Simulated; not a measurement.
# CH8BNSi: a spread of methods and bases

Aim: run CH8BNSi under a spread of inputs, and see what each costs and gives.

Computed with an electronic-structure code, Gaussian basis. Level: the settings change from run to run.

1 further run of the same task is left out (it didn't finish). Runs told in other sessions of the task aren't counted.

**1. The relaxed structure**

The geometry comes from an earlier relaxation with PBE0-D4 in a triple-zeta def2 set; it is a stationary point, not always the lowest conformer.

12 atoms, charge 0, spin multiplicity 1.

Atoms are counted from 1 here; the program's logs count them from 0.

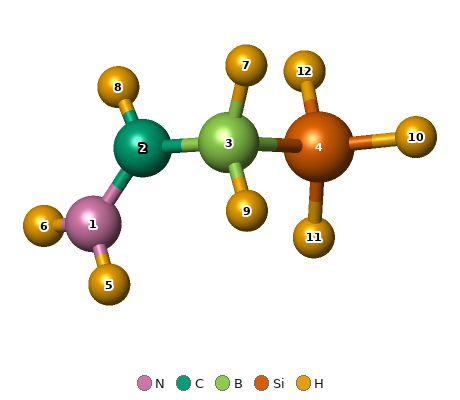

The geometry (nitrogen pink, carbon teal, boron green, silicon orange, hydrogen amber); atoms are numbered from 1 in the order of the file.

**2. revPBE/def2-SVP**

Set apart from the defaults: charge -1, multiplicity 2, D3(BJ) dispersion.

File in.yaml:

```yaml
crystal:
  periodic: [false, false, false]
  atoms:
    - {symbol: N, position_ang: [-1.920194, 0.098316, 0.187514]}
    - {symbol: C, position_ang: [-0.791750, 0.709438, -0.125763]}
    - {symbol: B, position_ang: [0.478369, 0.726490, 0.689743]}
    - {symbol: Si, position_ang: [1.351756, -0.775008, -0.411457]}
    - {symbol: H, position_ang: [-2.006770, -0.351698, 1.085079]}
    - {symbol: H, position_ang: [-2.675257, -0.020493, -0.466039]}
    - {symbol: H, position_ang: [1.233543, 1.633154, 0.434263]}
    - {symbol: H, position_ang: [-0.824559, 1.163767, -1.117507]}
    - {symbol: H, position_ang: [0.408226, 0.301086, 1.819511]}
    - {symbol: H, position_ang: [2.733936, -0.976509, 0.105561]}
    - {symbol: H, position_ang: [0.626066, -2.076576, -0.293942]}
    - {symbol: H, position_ang: [1.463635, -0.487066, -1.872864]}
basis:
  gaussian: {orbitals: def2-SVP}
total_charge: -1
magnetization: {spin_polarized: true, initial_magnetization: 1}
hamiltonian: {xc: {name: revPBE}, dispersion: d3bj}
output: {forces: true}
```

Run with:

```
$ dft run in.yaml --threads 2 --pin off --events-out ev --progress --plain --max-ram 4352MiB
```

The log of the run, shortened:

```text
Functional definition: revPBE
  name "revPBE"
  cite "Zhang & Yang, Phys. Rev. Lett. 80, 890 (1998) doi:10.1103/PhysRevLett.80.890"
  cite "Perdew, Burke & Ernzerhof, Phys. Rev. Lett. 77, 3865 (1996) doi:10.1103/PhysRevLett.77.3865"
[...]
1144 factors; their error is unknown
[...]
mean field -11202.07998881 eV, -411.6688465461 hartree, gradient 4.7e-6 eV, S^2 0.753310; 1 other end points of the search recorded, 0 dependent functions left out
[...]
reference -11202.08004046 eV, -411.6688484444 hartree; 21, 20 occupied and 79, 80 virtual orbitals, 1144 factors
Total energy: -11202.69133645 eV, -411.6913131577 hartree
Atom 0 at    -1.920194     0.098316     0.187514 Å, force    -3.537999    -1.631430     1.232021 eV/Å
Atom 1 at    -0.791750     0.709438    -0.125763 Å, force     1.746865     2.291327    -1.819929 eV/Å
Atom 2 at     0.478369     0.726490     0.689743 Å, force     1.081303    -0.829801    -0.383315 eV/Å
Atom 3 at     1.351756    -0.775008    -0.411457 Å, force    -0.423781     0.948275     1.085426 eV/Å
Atom 4 at    -2.006770    -0.351698     1.085079 Å, force    -0.130167    -0.282440     0.363843 eV/Å
Atom 5 at    -2.675257    -0.020493    -0.466039 Å, force    -0.407071    -0.293036    -0.267931 eV/Å
Atom 6 at     1.233543     1.633154     0.434263 Å, force     0.480168     0.821788     0.239353 eV/Å
Atom 7 at    -0.824559     1.163767    -1.117507 Å, force    -0.014905     0.328368    -0.527318 eV/Å
Atom 8 at     0.408226     0.301086     1.819511 Å, force    -0.015837    -0.026637     0.886366 eV/Å
Atom 9 at     2.733936    -0.976509     0.105561 Å, force     1.193179    -0.760309    -0.165807 eV/Å
Atom 10 at     0.626066    -2.076576    -0.293942 Å, force    -0.149856    -0.599264    -0.089235 eV/Å
Atom 11 at     1.463635    -0.487066    -1.872864 Å, force     0.178101     0.033160    -0.553475 eV/Å
Dipole moment:    -0.935567    -0.262235    -0.246016 e Å
```

Run time: 3.7 s. Hardware: 2 threads of Arm Neoverse V1, shared host.

Largest force 4.086 eV/Å, ⟨S²⟩ 0.753.

**3. wB97/def2-mTZVPP**

Options: relativity set to none.

in.yaml, as its differences from that of step 2:

```diff
@@ -16,6 +16,4 @@
 basis:
-  gaussian: {orbitals: def2-SVP}
-total_charge: -1
-magnetization: {spin_polarized: true, initial_magnetization: 1}
-hamiltonian: {xc: {name: revPBE}, dispersion: d3bj}
+  gaussian: {orbitals: def2-mTZVPP}
+hamiltonian: {xc: {name: wB97}, pseudopotentials: {relativity: none}}
 output: {forces: true}
```

Same command.

The log of the run, shortened:

```text
Functional definition: wB97
  name "wB97"
  cite "Chai & Head-Gordon, J. Chem. Phys. 128, 084106 (2008) doi:10.1063/1.2834918"
  cite "Becke, J. Chem. Phys. 107, 8554 (1997) doi:10.1063/1.475007"
[...]
  # The coefficients of nought are those of the uniform gas.
[...]
      + integral(e_c_pw_opposite_spin*poly(b97_u_opposite, 1, cos1, cos2, cos3, cos4))
1220 factors; their error is unknown
472 factors; integrals over basis functions are off by at most 1.6e-5 eV
[...]
mean field -11210.73847189 eV, -411.9870399305 hartree, gradient 4.7e-5 eV, S^2 0.000000; 0 other end points of the search recorded, 0 dependent functions left out
[...]
reference -11210.73845931 eV, -411.9870394682 hartree; 20, 20 occupied and 109, 109 virtual orbitals, 1220 factors
Total energy: -11210.73845931 eV, -411.9870394682 hartree
[...]
Atom 2 at     0.478369     0.726490     0.689743 Å, force     0.321485    -0.147692     0.002519 eV/Å
Atom 3 at     1.351756    -0.775008    -0.411457 Å, force     0.041184    -0.041617     0.014782 eV/Å
Atom 4 at    -2.006770    -0.351698     1.085079 Å, force     0.005125    -0.023935     0.086986 eV/Å
Atom 5 at    -2.675257    -0.020493    -0.466039 Å, force    -0.054394     0.003461    -0.053970 eV/Å
Atom 6 at     1.233543     1.633154     0.434263 Å, force    -0.022905     0.081729     0.016954 eV/Å
Atom 7 at    -0.824559     1.163767    -1.117507 Å, force    -0.017594     0.027810    -0.069428 eV/Å
Atom 8 at     0.408226     0.301086     1.819511 Å, force    -0.057495     0.012274     0.068264 eV/Å
Atom 9 at     2.733936    -0.976509     0.105561 Å, force    -0.085596     0.005014    -0.035974 eV/Å
Atom 10 at     0.626066    -2.076576    -0.293942 Å, force     0.026027     0.053517    -0.007517 eV/Å
Atom 11 at     1.463635    -0.487066    -1.872864 Å, force    -0.011575    -0.006258     0.063666 eV/Å
Dipole moment:    -0.998501    -0.086260    -0.228397 e Å
```

It took 7.5 s on 2 threads of Arm Neoverse V1, shared host.

Largest force 0.354 eV/Å, dipole 4.94 D.

**4. revPBE0/cc-pVTZ**

Options: multiplicity 3, density fitting with def2-universal-jkfit, a grid of angular degree 11, finite nuclei.

in.yaml, as its differences from that of step 3:

```diff
@@ -16,4 +16,5 @@
 basis:
-  gaussian: {orbitals: def2-mTZVPP}
-hamiltonian: {xc: {name: wB97}, pseudopotentials: {relativity: none}}
+  gaussian: {orbitals: cc-pVTZ, fitting: {mean_field: def2-universal-jkfit}, final_grid: {core_spheres: 5, valence_spheres: 4, degree: 11}, nuclear_model: gaussian}
+magnetization: {spin_polarized: true, initial_magnetization: 2}
+hamiltonian: {xc: {name: revPBE0}}
 output: {forces: true}
```

The command is unchanged.

The log of the run, shortened:

```text
Functional definition: revPBE0
  name "revPBE0"
  cite "Zhang & Yang, Phys. Rev. Lett. 80, 890 (1998) doi:10.1103/PhysRevLett.80.890"
  cite "Adamo & Barone, J. Chem. Phys. 110, 6158 (1999) doi:10.1063/1.478522"
  cite "Perdew, Burke & Ernzerhof, Phys. Rev. Lett. 77, 3865 (1996) doi:10.1103/PhysRevLett.77.3865"
[...]
499 factors; integrals over basis functions are off by at most 1.1e0 eV
[...]
mean field -11205.79640880 eV, -411.8054224619 hartree, gradient 2.6e-5 eV, S^2 2.008141; 0 other end points of the search recorded, 0 dependent functions left out
[...]
reference -11205.79644234 eV, -411.8054236944 hartree; 21, 19 occupied and 215, 217 virtual orbitals, 499 factors
Total energy: -11205.79644234 eV, -411.8054236944 hartree
Atom 0 at    -1.920194     0.098316     0.187514 Å, force    -2.426846    -1.801075     1.383995 eV/Å
[...]
Atom 2 at     0.478369     0.726490     0.689743 Å, force     0.192868     1.143246     1.851074 eV/Å
Atom 3 at     1.351756    -0.775008    -0.411457 Å, force     0.951872    -1.133200    -0.621733 eV/Å
Atom 4 at    -2.006770    -0.351698     1.085079 Å, force    -0.140278    -0.071984    -0.147350 eV/Å
Atom 5 at    -2.675257    -0.020493    -0.466039 Å, force     0.026743     0.221333     0.161769 eV/Å
Atom 6 at     1.233543     1.633154     0.434263 Å, force     0.438721    -0.255101     0.051704 eV/Å
Atom 7 at    -0.824559     1.163767    -1.117507 Å, force    -0.053781     0.095595     0.136994 eV/Å
Atom 8 at     0.408226     0.301086     1.819511 Å, force     0.285179    -0.091165    -0.032421 eV/Å
Atom 9 at     2.733936    -0.976509     0.105561 Å, force     0.351656    -0.146800     0.078275 eV/Å
Atom 10 at     0.626066    -2.076576    -0.293942 Å, force    -0.211289     0.215980     0.201391 eV/Å
Atom 11 at     1.463635    -0.487066    -1.872864 Å, force    -0.196122     0.360041     0.135506 eV/Å
Dipole moment:    -0.564928    -0.246440    -0.142228 e Å
```

It took 5.5 s on 2 threads of Arm Neoverse V1, shared host.

Largest force 3.604 eV/Å, dipole 3.04 D, ⟨S²⟩ 2.008.

**5. PBE/cc-pVTZ**

This run has D3(BJ) with three-body dispersion.

in.yaml, as its differences from that of step 4:

```diff
@@ -16,5 +16,4 @@
 basis:
-  gaussian: {orbitals: cc-pVTZ, fitting: {mean_field: def2-universal-jkfit}, final_grid: {core_spheres: 5, valence_spheres: 4, degree: 11}, nuclear_model: gaussian}
-magnetization: {spin_polarized: true, initial_magnetization: 2}
-hamiltonian: {xc: {name: revPBE0}}
+  gaussian: {orbitals: cc-pVTZ}
+hamiltonian: {xc: {name: PBE}, dispersion: d3bjatm}
 output: {forces: true}
```

Launched as before.

The log of the run, shortened:

```text
Functional definition: PBE
  name "PBE"
  cite "Perdew, Burke & Ernzerhof, Phys. Rev. Lett. 77, 3865 (1996) doi:10.1103/PhysRevLett.77.3865"
  parent pbe
[...]
1306 factors; their error is unknown
[...]
mean field -11203.34848335 eV, -411.7154628607 hartree, gradient 4.2e-5 eV, S^2 0.000000; 0 other end points of the search recorded, 0 dependent functions left out
[...]
reference -11203.34852739 eV, -411.7154644792 hartree; 20, 20 occupied and 216, 216 virtual orbitals, 1306 factors
Total energy: -11203.59254657 eV, -411.7244320188 hartree
Atom 0 at    -1.920194     0.098316     0.187514 Å, force    -0.245068    -0.053307     0.056382 eV/Å
Atom 1 at    -0.791750     0.709438    -0.125763 Å, force     0.392024     0.197754    -0.056960 eV/Å
Atom 2 at     0.478369     0.726490     0.689743 Å, force     0.032203     0.054423     0.077542 eV/Å
Atom 3 at     1.351756    -0.775008    -0.411457 Å, force    -0.014412     0.075919     0.044638 eV/Å
Atom 4 at    -2.006770    -0.351698     1.085079 Å, force    -0.043997    -0.175339     0.320367 eV/Å
Atom 5 at    -2.675257    -0.020493    -0.466039 Å, force    -0.295486    -0.059432    -0.222894 eV/Å
Atom 6 at     1.233543     1.633154     0.434263 Å, force     0.073236     0.067588    -0.008856 eV/Å
Atom 7 at    -0.824559     1.163767    -1.117507 Å, force    -0.012124     0.093705    -0.201456 eV/Å
Atom 8 at     0.408226     0.301086     1.819511 Å, force     0.001713    -0.035859     0.095926 eV/Å
Atom 9 at     2.733936    -0.976509     0.105561 Å, force     0.195340    -0.037315     0.062699 eV/Å
Atom 10 at     0.626066    -2.076576    -0.293942 Å, force    -0.097682    -0.160063     0.017275 eV/Å
Atom 11 at     1.463635    -0.487066    -1.872864 Å, force     0.014254     0.031926    -0.184663 eV/Å
Dipole moment:    -0.955611    -0.083676    -0.182881 e Å
```

It took 4.5 s on 2 threads of Arm Neoverse V1, shared host.

Largest force 0.443 eV/Å, dipole 4.69 D.

**6. B2GP-PLYP/pcseg-2**

in.yaml, as its differences from that of step 5:

```diff
@@ -16,4 +16,4 @@
 basis:
-  gaussian: {orbitals: cc-pVTZ}
-hamiltonian: {xc: {name: PBE}, dispersion: d3bjatm}
+  gaussian: {orbitals: pcseg-2}
+hamiltonian: {xc: {name: B2GP-PLYP}}
 output: {forces: true}
```

Same command.

The log of the run, shortened:

```text
Functional definition: B2GP-PLYP
  name "B2GP-PLYP"
  cite "Karton, Tarnopolsky, Lamère, Schatz & Martin, J. Phys. Chem. A 112, 12868 (2008) doi:10.1021/jp801805p"
  cite "Becke, Phys. Rev. A 38, 3098 (1988) doi:10.1103/PhysRevA.38.3098"
  cite "Lee, Yang & Parr, Phys. Rev. B 37, 785 (1988) doi:10.1103/PhysRevB.37.785"
[...]
1368 factors; integrals over basis functions are off by at most 1.2e-3 eV
[...]
mean field -11196.64430542 eV, -411.4690888661 hartree, gradient 5.3e-6 eV, S^2 0.000000; 0 other end points of the search recorded, 0 dependent functions left out
8 core orbitals not correlated: weight in the atoms' cores, before any rotation towards them, 1.000 or more for the frozen orbitals, at most 0.000 for the correlated occupied ones
reference -11196.64445949 eV, -411.4690945282 hartree; 12, 12 occupied and 216, 216 virtual orbitals, 1368 factors
[...]
Atom 2 at     0.478369     0.726490     0.689743 Å, force     0.111770     0.066355     0.108589 eV/Å
Atom 3 at     1.351756    -0.775008    -0.411457 Å, force     0.187654    -0.234594    -0.151114 eV/Å
Atom 4 at    -2.006770    -0.351698     1.085079 Å, force     0.007198     0.081645    -0.143322 eV/Å
Atom 5 at    -2.675257    -0.020493    -0.466039 Å, force     0.123973     0.009762     0.102607 eV/Å
Atom 6 at     1.233543     1.633154     0.434263 Å, force    -0.138465    -0.124945     0.050546 eV/Å
Atom 7 at    -0.824559     1.163767    -1.117507 Å, force    -0.007258    -0.094052     0.189376 eV/Å
Atom 8 at     0.408226     0.301086     1.819511 Å, force    -0.014673     0.076508    -0.165063 eV/Å
Atom 9 at     2.733936    -0.976509     0.105561 Å, force    -0.195689     0.026408    -0.072010 eV/Å
Atom 10 at     0.626066    -2.076576    -0.293942 Å, force     0.084658     0.178352    -0.005764 eV/Å
Atom 11 at     1.463635    -0.487066    -1.872864 Å, force    -0.021489    -0.027365     0.199124 eV/Å
Dipole moment:    -0.972228    -0.078327    -0.208205 e Å
```

Run time: 26 s. Hardware: 2 threads of Arm Neoverse V1, shared host; peak memory 0.74 GiB.

Largest force 0.336 eV/Å, dipole 4.79 D.

[end of part 1 of 2]
